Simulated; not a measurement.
# How Ta expands on heating

Ta, cubic, space group Im3̄m (No. 229), a = 3.254 Å. Computed with LDA phonons from the program in the quasi-harmonic approximation.

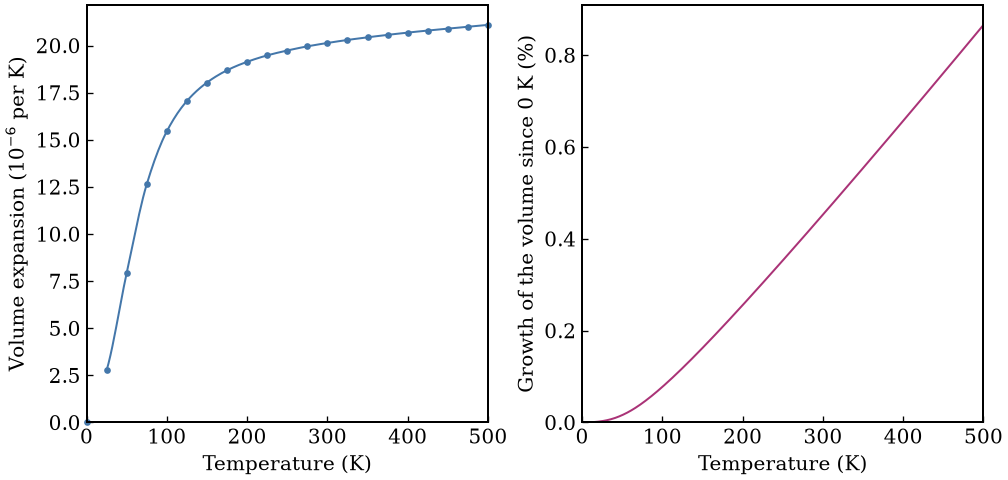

At 300 K the volume grows by 20.1 × 10⁻⁶ per kelvin, which is 6.7 × 10⁻⁶ for a length. From 0 to 500 K the volume grows by 0.87 % in all. The quasi-harmonic approximation behind this lets the phonons depend on the volume and on nothing else, which fails near melting.

Measured cost: 59 s on 8 threads of Arm Neoverse V2, shared host (DFPT phonons, LDA, Ta, 1 atom, k-mesh 20×20×20, cutoff 420 eV, q-mesh 4×4×4).
